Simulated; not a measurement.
# Electron bands of CdS by LDA and PBEsol

Hawleyite (CdS) (space group F4̄3m, No. 216); a = 5.833 Å. The same cell and path were run with LDA and PBEsol. Each set has its zero at its own valence-band top.

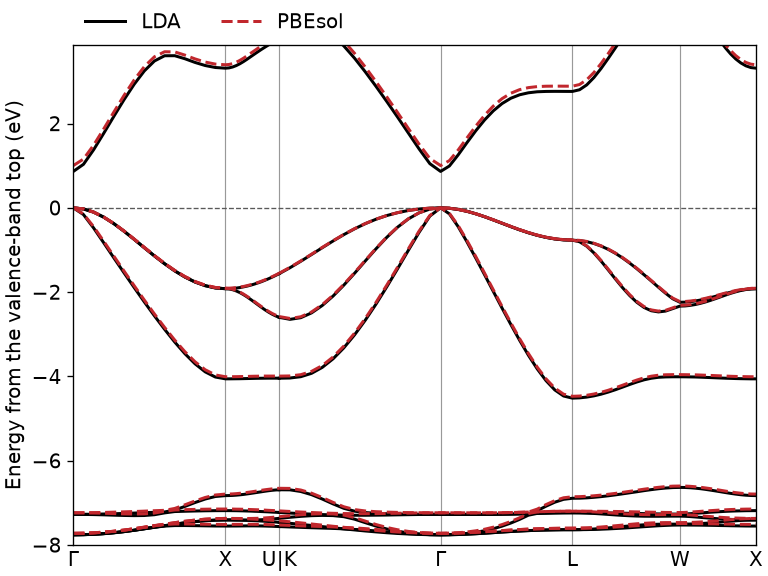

```
functional  gap on the path (eV)  smallest vertical gap (eV)  valence top  conduction bottom
       LDA                  0.86                        0.86            Γ                  Γ
    PBEsol                  1.00                        1.00            Γ                  Γ
```

PBEsol gives the widest gap on this path, 1.00 eV, and LDA the narrowest, 0.86 eV: 0.14 eV apart. Both band edges stay at the same points. Spin–orbit coupling isn't included.

Values given without a source come from calculations.

Run times and hardware (SCF, bands and DOS, CdS, 2 atoms, k-mesh 8×8×8, cutoff 420 eV, dense mesh 14×14×14), all on 4 threads of Arm Neoverse V2, shared host:

| level | wall time |
| --- | --- |
| LDA | 4.8 s |
| PBEsol | 4.1 s |
